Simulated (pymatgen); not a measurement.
# X-ray and neutron powder patterns of BaF₂

Frankdicksonite (BaF₂) (space group Fm3̄m, No. 225), a = 6.200 Å. Both patterns were computed from this one structure by kinematic theory, for X-rays of 1.39222 Å and neutrons of 1.594 Å (nuclear scattering alone). The axis Q = 4π sin θ/λ doesn’t depend on the wavelength, so lines of the same planes stand at the same place.

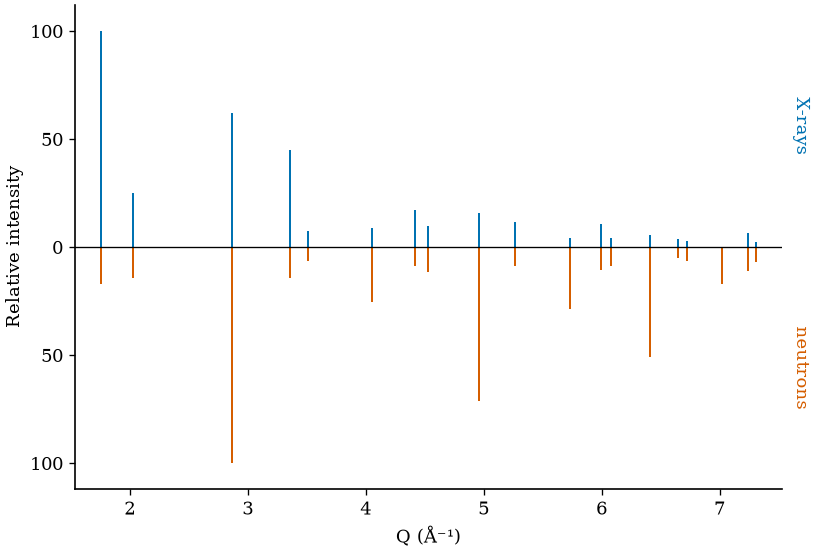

In the range that both cover, (111) (d = 3.580 Å) is the strongest line with X-rays and (220) (d = 2.192 Å) with neutrons. (422) goes from 16 % with X-rays to 71 % with neutrons. (111) goes from 100 % with X-rays to 17 % with neutrons. X-rays scatter from electrons, so Ba with 56 of them outweighs F with 9, and the atoms' scattering falls off towards high Q. Neutrons scatter from nuclei, without such a fall-off, and with scattering lengths that have nothing to do with the number of electrons: 5.1 fm for Ba and 5.7 fm for F. The X-ray pattern was computed with B factors of 0.8 to 1.5 Å², the neutron pattern with B factors of 0.4 to 0.6 Å². Both patterns are scaled to their strongest line in the range shown; lines under about 2 % are missing.

Measured cost of the runs behind these results (pymatgen, BaF2), all on 1 thread of Arm Neoverse N1, shared host:

| run | wall time |
| --- | --- |
| X-ray powder pattern | 2.8 s |
| neutron powder pattern | 2.8 s |
